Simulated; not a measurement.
# CHAl (triplet): one geometry, many settings at distance Al1–H3 = 1.762 Å

What do other methods and options give for CHAl (triplet) at this geometry, and how long do they take?

Computed with an electronic-structure code, Gaussian basis. Level: the settings change from run to run.

16 further runs of the same task are left out: 1 for a known fault of the program, 14 that didn't finish, 1 set aside as unsound or not needed.

## 1. The geometry

The geometry derives from a PBE0/def2-TZVP stationary point (not a proven minimum). One bond is set to the value named and the two fragments are kept rigid.

3 atoms, charge 0, spin multiplicity 3.

Atoms are counted from 1 here; the program's logs count them from 0.

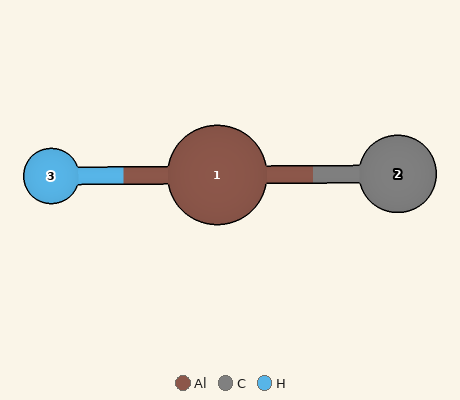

The geometry (aluminium brown, carbon grey, hydrogen blue); atoms are numbered from 1 in the order of the file.

## 2. CASCI(2,4)/6-31G

in.yaml reads:

```yaml
crystal:
  periodic: [false, false, false]
  atoms:
    - {symbol: Al, position_ang: [0.000000, 0.000000, 0.051400]}
    - {symbol: C, position_ang: [0.000000, 0.000000, -1.864800]}
    - {symbol: H, position_ang: [0.000000, 0.000000, 1.813400]}
basis:
  gaussian: {orbitals: 6-31G}
magnetization: {spin_polarized: false, initial_magnetization: 2}
correlation: {active_space: {window: {electrons: 2, orbitals: 4}, fixed_orbitals: true}}
accuracy: high
output: {forces: true}
```

Run with:

```sh
> dft run in.yaml --threads 1 --pin off --events-out ev --progress --plain --max-ram 2393MiB
```

The log of the run:

```text
Functional definition: HF
  name "HF"
  cite "Fock, Z. Phys. 61, 126 (1930) doi:10.1007/BF01340294"
  parent pbe
  exchange = exact_x
  correlation = 0
526 factors; integrals over basis functions are off by at most 2.7e-9 eV
mean field evaluation 1: about -7621.7214 eV, gradient 9.8e0 eV
mean field evaluation 2: about -7621.7235 eV, gradient 9.9e0 eV
mean field evaluation 4: about -7622.1729 eV, gradient 3.5e0 eV
mean field evaluation 8: about -7622.2262 eV, gradient 1.2e-1 eV
mean field evaluation 16: about -7621.1829 eV, gradient 3.8e0 eV
mean field evaluation 32: about -7622.2202 eV, gradient 3.6e-1 eV
mean field -7622.22651573 eV, -280.1116579224 hartree, gradient 4.6e-8 eV, S^2 2.000000; 7 other end points of the search recorded, 0 dependent functions left out
reference -7622.22651573 eV, -280.1116579224 hartree; 11, 9 occupied and 13, 15 virtual orbitals, 526 factors
state -7622.22651573 eV, -280.1116579224 hartree
the calculation of the forces begins
WARN: the results are in doubt because the space or a class takes a part of the degenerate orbitals at 2.0252 eV
Total energy: -7622.22651573 eV, -280.1116579224 hartree
Atom 0 at     0.000000     0.000000     0.051400 Å, force    -0.000000    -0.000000     2.778373 eV/Å
Atom 1 at     0.000000     0.000000    -1.864800 Å, force    -0.000000     0.000000    -1.226194 eV/Å
Atom 2 at     0.000000     0.000000     1.813400 Å, force    -0.000000    -0.000000    -1.552179 eV/Å
Dipole moment:     0.000000    -0.000000     0.782041 e Å
In doubt: the space or a class takes a part of the degenerate orbitals at 2.0252 eV
```

Run time: 0.57 s. Hardware: 1 thread of Arm Neoverse V1, shared host.

From the report: 4 determinants; active occupations 1.00, 1.00, 0.00, 0.00. With so small a space the active step adds no correlation: the energy is the mean field's. The program marks this result as in doubt; its last lines say why.

## 3. CASSCF(6,6)/6-31G

in.yaml reads:

```yaml
crystal:
  periodic: [false, false, false]
  atoms:
    - {symbol: Al, position_ang: [0.000000, 0.000000, 0.051400]}
    - {symbol: C, position_ang: [0.000000, 0.000000, -1.864800]}
    - {symbol: H, position_ang: [0.000000, 0.000000, 1.813400]}
basis:
  gaussian: {orbitals: 6-31G, fitting: {mean_field: def2-universal-jkfit}}
magnetization: {spin_polarized: false, initial_magnetization: 2}
hamiltonian: {pseudopotentials: {relativity: none}}
correlation: {active_space: {window: {electrons: 6, orbitals: 6}, states: [{multiplicity: 3, weights: [0.5, 0.5, 1]}], root: 0}}
scf: {lower_state_search: full}
output: {forces: true}
```

Launched as before.

The log of the run:

```text
Functional definition: HF
  name "HF"
  cite "Fock, Z. Phys. 61, 126 (1930) doi:10.1007/BF01340294"
  parent pbe
  exchange = exact_x
  correlation = 0
221 factors; integrals over basis functions are off by at most 1.1e-1 eV
mean field evaluation 1: about -7621.7244 eV, gradient 9.9e0 eV
mean field evaluation 2: about -7622.0536 eV, gradient 4.5e0 eV
mean field evaluation 4: about -7622.2233 eV, gradient 4.9e-1 eV
mean field evaluation 8: about -7622.2262 eV, gradient 1.5e-6 eV
mean field evaluation 16: about -7621.4164 eV, gradient 5.2e-1 eV
mean field evaluation 32: about -7621.3612 eV, gradient 3.8e-4 eV
mean field evaluation 64: about -7582.1303 eV, gradient 1.1e2 eV
mean field evaluation 96: about -7622.2262 eV, gradient 5.5e-5 eV
mean field -7622.22617965 eV, -280.1116455718 hartree, gradient 1.5e-6 eV, S^2 2.000000; 14 other end points of the search recorded, 0 dependent functions left out
reference -7622.22617965 eV, -280.1116455718 hartree; 11, 9 occupied and 13, 15 virtual orbitals, 221 factors
state -7622.87084651 eV, -280.1353366420 hartree
state -7622.87084651 eV, -280.1353366419 hartree
state -7622.81720490 eV, -280.1333653489 hartree
2 active orbitals were swapped for others, from the solution at -7622.36296810 eV, -280.1166724545 hartree to that at -7622.84402571 eV, -280.1343509954 hartree; typed "places" are swapped only where nearly empty or full, and so, without "given_window_search", are "orbital_numbers", "shells" and a window whose orbitals a file names under [Active]
the calculation of the forces begins
Total energy: -7622.87084651 eV, -280.1353366420 hartree
Atom 0 at     0.000000     0.000000     0.051400 Å, force    -0.000000    -0.000000     0.143720 eV/Å
Atom 1 at     0.000000     0.000000    -1.864800 Å, force     0.000000     0.000000     2.092437 eV/Å
Atom 2 at     0.000000     0.000000     1.813400 Å, force     0.000000    -0.000000    -2.236157 eV/Å
Dipole moment:     0.000000    -0.000000     0.313473 e Å
```

Run time: 2.3 s. Hardware: 1 thread of Arm Neoverse V1, shared host.

From the report: 400 determinants; active occupations (of the averaged states) 1.98, 1.49, 1.17, 1.17, 0.09, 0.09.

## 4. CCSD/6-31G

in.yaml reads:

```yaml
crystal:
  periodic: [false, false, false]
  atoms:
    - {symbol: Al, position_ang: [0.000000, 0.000000, 0.051400]}
    - {symbol: C, position_ang: [0.000000, 0.000000, -1.864800]}
    - {symbol: H, position_ang: [0.000000, 0.000000, 1.813400]}
basis:
  gaussian: {orbitals: 6-31G}
magnetization: {spin_polarized: false, initial_magnetization: 2}
hamiltonian: {xc: {name: r2SCAN}}
correlation: {method: ccsd, electrons: valence}
```

Same command.

The log of the run:

```text
Functional definition: r2SCAN
  name "r2SCAN"
  cite "Furness, Kaplan, Ning, Perdew & Sun, J. Phys. Chem. Lett. 11, 8208 (2020) doi:10.1021/acs.jpclett.0c02405"
  cite "Furness, Kaplan, Ning, Perdew & Sun, J. Phys. Chem. Lett. 11, 9248 (2020) doi:10.1021/acs.jpclett.0c03077"
  parent r2scan
  parameter k0 = 0.174
  parameter k1 = 0.065
  parameter a1 = 4.9479
  exchange = r2scan_x(k0 = k0, k1 = k1, a1 = a1)
  correlation = r2scan_c
297 factors; integrals over basis functions are off by at most 1.2e-4 eV
mean field evaluation 1: about -7637.5126 eV, gradient 2.9e1 eV
mean field evaluation 2: about -7637.5107 eV, gradient 2.9e1 eV
mean field evaluation 4: about -7639.2530 eV, gradient 1.8e1 eV
mean field evaluation 8: about -7641.3369 eV, gradient 2.4e-1 eV
mean field evaluation 16: about -7641.3369 eV, gradient 8.9e-6 eV
mean field evaluation 32: about -7640.5892 eV, gradient 6.1e-1 eV
mean field evaluation 64: about -7621.9381 eV, gradient 2.3e1 eV
mean field -7641.33694645 eV, -280.8139532980 hartree, gradient 8.6e-6 eV, S^2 2.000000; 6 other end points of the search recorded, 0 dependent functions left out
mean field evaluation 96: about -7622.3701 eV, gradient 8.3e-1 eV
unrestricted determinant -7622.41192812 eV, -280.1184717020 hartree, S^2 2.6067
6 core orbitals not correlated: weight in the atoms' cores, before any rotation towards them, 1.000 or more for the frozen orbitals, at most 0.000 for the correlated occupied ones
reference -7621.84575261 eV, -280.0976651357 hartree; 5, 3 occupied and 13, 15 virtual orbitals, 297 factors
second order -3.03621880 eV of doubles, -0.26911872 eV of singles
cycle   1  -3.28882032 eV  change    4.6e-3 eV  update   1.1e-1
cycle   2  -3.48936538 eV  change   -2.0e-1 eV  update   4.2e-2
cycle   3  -3.58174764 eV  change   -9.2e-2 eV  update   2.2e-2
cycle   4  -3.58615890 eV  change   -4.4e-3 eV  update   7.6e-3
cycle   5  -3.58644074 eV  change   -2.8e-4 eV  update   3.9e-3
cycle   6  -3.58645399 eV  change   -1.3e-5 eV  update   1.7e-3
cycle   7  -3.58677270 eV  change   -3.2e-4 eV  update   7.7e-4
cycle   8  -3.58699988 eV  change   -2.3e-4 eV  update   3.8e-4
cycle   9  -3.58706955 eV  change   -7.0e-5 eV  update   2.0e-4
cycle  10  -3.58706654 eV  change    3.0e-6 eV  update   1.1e-4
cycle  11  -3.58707673 eV  change   -1.0e-5 eV  update   6.6e-5
cycle  12  -3.58707882 eV  change   -2.1e-6 eV  update   3.7e-5
cycle  13  -3.58708538 eV  change   -6.6e-6 eV  update   2.1e-5
cycle  14  -3.58707228 eV  change    1.3e-5 eV  update   1.3e-5
cycle  15  -3.58707147 eV  change    8.2e-7 eV  update   6.9e-6
WARN: the results are in doubt because among natural orbitals full CI differs from the method by -0.165 eV
Total energy: -7625.43282407 eV, -280.2294875807 hartree
In doubt: among natural orbitals full CI differs from the method by -0.165 eV
```

Wall time 4.8 s (1 thread of Arm Neoverse V1, shared host).

From the report: correlation -3.5871 eV; T1 0.022; largest double amplitude 0.10. The orbitals are Kohn-Sham ones, so correlation energy and T1 don't compare with those on Hartree-Fock orbitals. Mind the lines of doubt at the end of the log.

## 5. MRCISD+Q(relaxed)(8,5)/6-31G

Changes to in.yaml since step 4:

```diff
@@ -9,3 +9,3 @@
 magnetization: {spin_polarized: false, initial_magnetization: 2}
-hamiltonian: {xc: {name: r2SCAN}}
-correlation: {method: ccsd, electrons: valence}
+correlation: {method: fic_mrcisd_q_relaxed, electrons: outside_noble_gas, active_space: {window: {electrons: 8, orbitals: 5}}}
+scf: {lower_state_search: off}
```

The command is unchanged.

The log of the run:

```text
Functional definition: HF
  name "HF"
  cite "Fock, Z. Phys. 61, 126 (1930) doi:10.1007/BF01340294"
  parent pbe
  exchange = exact_x
  correlation = 0
these checks for a lower state are left out or cut short: stability, starts, cluster_reference, orbital_swaps, neighbouring_geometries, increment
297 factors; integrals over basis functions are off by at most 1.2e-4 eV
mean field evaluation 1: about -7621.7220 eV, gradient 9.8e0 eV
mean field evaluation 2: about -7621.7237 eV, gradient 9.9e0 eV
mean field evaluation 4: about -7622.1728 eV, gradient 3.5e0 eV
mean field evaluation 8: about -7622.2261 eV, gradient 1.2e-1 eV
mean field -7622.22643002 eV, -280.1116547726 hartree, gradient 4.2e-6 eV, S^2 2.000000; 0 other end points of the search recorded, 0 dependent functions left out
reference -7622.22643002 eV, -280.1116547726 hartree; 11, 9 occupied and 13, 15 virtual orbitals, 297 factors
state -7622.22643002 eV, -280.1116547726 hartree
contracted CI cycle   1: correlation 0.00000000 eV, 0.0000000000 hartree, residual 1.11e1 eV
contracted CI cycle   2: correlation -2.85102330 eV, -0.1047731738 hartree, residual 2.36e0 eV
contracted CI cycle   3: correlation -3.06535897 eV, -0.1126498642 hartree, residual 9.83e-1 eV
contracted CI cycle   4: correlation -3.09597017 eV, -0.1137748053 hartree, residual 3.69e-1 eV
contracted CI cycle   5: correlation -3.10018439 eV, -0.1139296748 hartree, residual 1.30e-1 eV
contracted CI cycle   6: correlation -3.10075174 eV, -0.1139505246 hartree, residual 4.10e-2 eV
contracted CI cycle   7: correlation -3.10080293 eV, -0.1139524060 hartree, residual 1.50e-2 eV
contracted CI cycle   8: correlation -3.10081101 eV, -0.1139527027 hartree, residual 6.66e-3 eV
contracted CI cycle   9: correlation -3.10081279 eV, -0.1139527682 hartree, residual 2.95e-3 eV
contracted CI cycle  10: correlation -3.10081307 eV, -0.1139527787 hartree, residual 1.05e-3 eV
contracted CI cycle  11: correlation -3.10081311 eV, -0.1139527800 hartree, residual 3.84e-4 eV
state -7622.22643002 eV, -280.1116547726 hartree; corrected -7625.71312632 eV, -280.2397884981 hartree
Total energy: -7625.71312632 eV, -280.2397884981 hartree
Checks for a lower state left out: stability, starts, cluster_reference, orbital_swaps, neighbouring_geometries, increment
```

It took 0.45 s on 1 thread of Arm Neoverse V1, shared host.

From the report: 2 determinants; active occupations 2.00, 2.00, 2.00, 1.00, 1.00.

## 6. CCSDT(Q)/B on ROHF/6-31G

Changes to in.yaml since step 5:

```diff
@@ -9,3 +9,3 @@
 magnetization: {spin_polarized: false, initial_magnetization: 2}
-correlation: {method: fic_mrcisd_q_relaxed, electrons: outside_noble_gas, active_space: {window: {electrons: 8, orbitals: 5}}}
-scf: {lower_state_search: off}
+correlation: {method: ccsdt_q_b, electrons: outside_noble_gas}
+output: {forces: true}
```

The command is unchanged.

The log of the run:

```text
Functional definition: HF
  name "HF"
  cite "Fock, Z. Phys. 61, 126 (1930) doi:10.1007/BF01340294"
  parent pbe
  exchange = exact_x
  correlation = 0
502 factors; integrals over basis functions are off by at most 1.3e-7 eV
mean field evaluation 1: about -7621.7217 eV, gradient 9.8e0 eV
mean field evaluation 2: about -7621.7236 eV, gradient 9.9e0 eV
mean field evaluation 4: about -7622.1728 eV, gradient 3.5e0 eV
mean field evaluation 8: about -7622.2262 eV, gradient 1.2e-1 eV
mean field evaluation 16: about -7622.2198 eV, gradient 4.9e-1 eV
mean field evaluation 32: about -7621.9407 eV, gradient 6.7e0 eV
mean field evaluation 64: about -7621.3610 eV, gradient 1.8e-1 eV
mean field evaluation 96: about -7618.2208 eV, gradient 8.3e0 eV
mean field evaluation 128: about -7621.3616 eV, gradient 3.3e-4 eV
mean field evaluation 160: about -7619.5132 eV, gradient 1.6e-2 eV
mean field evaluation 192: about -7622.2273 eV, gradient 4.5e-1 eV
mean field evaluation 224: about -7618.4558 eV, gradient 4.7e-2 eV
mean field evaluation 256: about -7619.4172 eV, gradient 8.5e-4 eV
mean field evaluation 288: about -7619.5132 eV, gradient 2.2e-3 eV
mean field evaluation 320: about -7617.9579 eV, gradient 1.1e0 eV
mean field -7622.22651571 eV, -280.1116579215 hartree, gradient 4.7e-6 eV, S^2 2.000000; 9 other end points of the search recorded, 0 dependent functions left out
mean field evaluation 352: about -7622.3940 eV, gradient 1.2e-2 eV
mean field evaluation 384: about -7622.3940 eV, gradient 1.2e-2 eV
mean field evaluation 416: about -7622.3569 eV, gradient 1.1e0 eV
mean field evaluation 448: about -7622.2989 eV, gradient 1.9e0 eV
mean field evaluation 480: about -7622.4079 eV, gradient 1.7e-1 eV
mean field evaluation 512: about -7620.1437 eV, gradient 9.7e0 eV
mean field evaluation 544: about -7622.1190 eV, gradient 1.9e0 eV
determinant -7622.22651571 eV, -280.1116579215 hartree, with singles and doubles -7625.51805823 eV, -280.2326198783 hartree
determinant -7621.36156706 eV, -280.0798716449 hartree, with singles and doubles -7625.11577902 eV, -280.2178363898 hartree
determinant -7619.51318740 eV, -280.0119449453 hartree, with singles and doubles -7622.30608111 eV, -280.1145818962 hartree
determinant -7619.41715175 eV, -280.0084157004 hartree, with singles and doubles -7622.40788037 eV, -280.1183229499 hartree
determinant -7622.22651571 eV, -280.1116579215 hartree, with singles and doubles -7625.52003851 eV, -280.2326926521 hartree
determinant -7621.36156706 eV, -280.0798716449 hartree, with singles and doubles -7625.12024150 eV, -280.2180003829 hartree
unrestricted determinant -7622.46455907 eV, -280.1204058539 hartree, S^2 2.7740
6 core orbitals not correlated: weight in the atoms' cores, before any rotation towards them, 1.000 or more for the frozen orbitals, at most 0.000 for the correlated occupied ones
reference -7622.22651571 eV, -280.1116579215 hartree; 5, 3 occupied and 13, 15 virtual orbitals, 502 factors
second order -2.54982578 eV of doubles, -0.02703917 eV of singles
cycle   1  -2.92108179 eV  change   -3.4e-1 eV  update   1.1e-1
cycle   2  -3.20402245 eV  change   -2.8e-1 eV  update   6.2e-2
cycle   3  -3.49295570 eV  change   -2.9e-1 eV  update   4.4e-2
cycle   4  -3.50117678 eV  change   -8.2e-3 eV  update   1.5e-2
cycle   5  -3.50533469 eV  change   -4.2e-3 eV  update   8.2e-3
cycle   6  -3.51528227 eV  change   -9.9e-3 eV  update   3.8e-3
cycle   7  -3.51273175 eV  change    2.6e-3 eV  update   2.5e-3
cycle   8  -3.51302310 eV  change   -2.9e-4 eV  update   1.6e-3
cycle   9  -3.51471892 eV  change   -1.7e-3 eV  update   1.2e-3
cycle  10  -3.51479351 eV  change   -7.5e-5 eV  update   8.6e-4
cycle  11  -3.51494611 eV  change   -1.5e-4 eV  update   6.3e-4
cycle  12  -3.51511323 eV  change   -1.7e-4 eV  update   4.2e-4
cycle  13  -3.51521165 eV  change   -9.8e-5 eV  update   2.7e-4
cycle  14  -3.51553827 eV  change   -3.3e-4 eV  update   1.4e-4
cycle  15  -3.51557790 eV  change   -4.0e-5 eV  update   7.0e-5
cycle  16  -3.51556220 eV  change    1.6e-5 eV  update   3.5e-5
cycle  17  -3.51555509 eV  change    7.1e-6 eV  update   1.9e-5
cycle  18  -3.51553269 eV  change    2.2e-5 eV  update   1.1e-5
cycle  19  -3.51552727 eV  change    5.4e-6 eV  update   5.3e-6
cycle  20  -3.51552843 eV  change   -1.2e-6 eV  update   3.0e-6
cycle  21  -3.51552971 eV  change   -1.3e-6 eV  update   2.0e-6
cycle  22  -3.51553171 eV  change   -2.0e-6 eV  update   1.4e-6
cycle  23  -3.51553250 eV  change   -7.9e-7 eV  update   9.0e-7
cycle  24  -3.51553295 eV  change   -4.5e-7 eV  update   6.0e-7
cycle  25  -3.51553319 eV  change   -2.4e-7 eV  update   4.3e-7
perturbative correction -0.01661082 eV, -0.0006104363 hartree
the calculation of the forces begins
Total energy: -7625.75865972 eV, -280.2414618197 hartree
Atom 0 at     0.000000     0.000000     0.051400 Å, force    -0.000000    -0.000000     2.465474 eV/Å
Atom 1 at     0.000000     0.000000    -1.864800 Å, force     0.000000     0.000000    -1.679168 eV/Å
Atom 2 at     0.000000     0.000000     1.813400 Å, force     0.000000     0.000000    -0.786306 eV/Å
Dipole moment:     0.000000     0.000000     0.468931 e Å
```

It took 13 s on 1 thread of Arm Neoverse V1, shared host.

From the report: correlation -3.5321 eV; T1 0.047; largest double amplitude 0.12.

## 7. CASSCF(2,3)/6-31G*

Changes to in.yaml since step 6:

```diff
@@ -7,5 +7,6 @@
 basis:
-  gaussian: {orbitals: 6-31G}
+  gaussian: {orbitals: "6-31G*"}
 magnetization: {spin_polarized: false, initial_magnetization: 2}
-correlation: {method: ccsdt_q_b, electrons: outside_noble_gas}
+hamiltonian: {pseudopotentials: {relativity: none}}
+correlation: {active_space: {window: {electrons: 2, orbitals: 3}}}
 output: {forces: true}
```

Same command.

The log of the run:

```text
Functional definition: HF
  name "HF"
  cite "Fock, Z. Phys. 61, 126 (1930) doi:10.1007/BF01340294"
  parent pbe
  exchange = exact_x
  correlation = 0
341 factors; integrals over basis functions are off by at most 1.1e-3 eV
mean field evaluation 1: about -7622.3387 eV, gradient 1.1e1 eV
mean field evaluation 2: about -7622.3514 eV, gradient 1.1e1 eV
mean field evaluation 4: about -7622.8885 eV, gradient 3.4e0 eV
mean field evaluation 8: about -7622.9369 eV, gradient 1.2e-1 eV
mean field evaluation 16: about -7622.8130 eV, gradient 2.4e0 eV
mean field evaluation 32: about -7621.9658 eV, gradient 4.2e-4 eV
mean field -7622.93697639 eV, -280.1377668702 hartree, gradient 2.1e-6 eV, S^2 2.000000; 7 other end points of the search recorded, 0 dependent functions left out
reference -7622.93697639 eV, -280.1377668702 hartree; 11, 9 occupied and 25, 27 virtual orbitals, 341 factors
state -7622.93697639 eV, -280.1377668702 hartree
the calculation of the forces begins
Total energy: -7622.93697639 eV, -280.1377668702 hartree
Atom 0 at     0.000000     0.000000     0.051400 Å, force    -0.000000    -0.000000     1.675130 eV/Å
Atom 1 at     0.000000     0.000000    -1.864800 Å, force     0.000000     0.000000     0.118721 eV/Å
Atom 2 at     0.000000     0.000000     1.813400 Å, force     0.000000     0.000000    -1.793851 eV/Å
Dipole moment:     0.000000    -0.000000     0.781445 e Å
```

Run time: 0.69 s. Hardware: 1 thread of Arm Neoverse V1, shared host.

From the report: 9 determinants; active occupations 1.00, 1.00, 0.00. With so small a space the active step adds no correlation: the energy is the mean field's.

[end of part 1 of 2]
